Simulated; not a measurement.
# Real and imaginary parts of ε for ZrSe₂

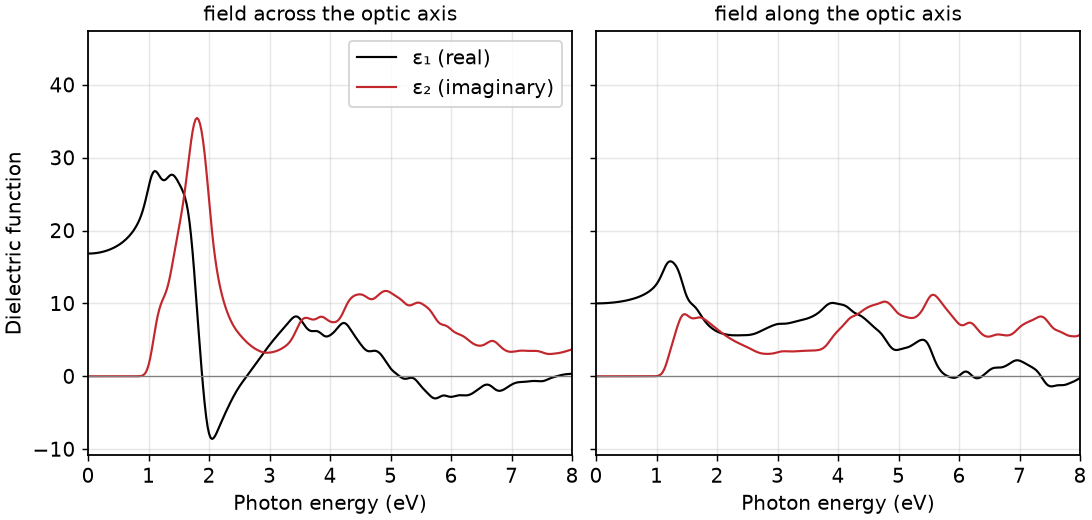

ZrSe₂ (space group P3̄m1, No. 164), with a = 3.811 Å and c = 6.400 Å. The response was computed with LDA, for independent particles, on a mesh of 12 × 12 × 5 k-points with the bands interpolated in between, with Gaussian lines of 0.17 eV full width.

With the ions held still, the dielectric constant at zero frequency is 16.84 with the field across the optic axis; its root, 4.10, is the refractive index between the lattice vibrations and the gap. ε₂ is largest at 1.8 eV, where it reaches 35.4, with a further clear peak at 4.9 eV. ε₁ first turns negative at 1.9 eV. With the field along the optic axis, ε₁ starts from 10.00 (an index of 3.16). ε₂ is largest at 5.6 eV, where it reaches 11.2, with further clear peaks at 1.5, 4.8 and 7.4 eV. The smallest vertical gap is 1.03 eV.

Local fields are left out. The smallest gap of all, 0.35 eV, is indirect; the weak absorption that sets in there needs phonons and is missing here. LDA as a rule gives too small gaps, so direct absorption probably starts at a higher energy in the real crystal.

Measured cost: 2 min on 4 threads of Intel Xeon at 2.50GHz (Skylake/Cascade Lake), shared host (SCF, optical response and bands, LDA, ZrSe2, 3 atoms, k-mesh 7×7×4, cutoff 420 eV, dense mesh 12×12×5).
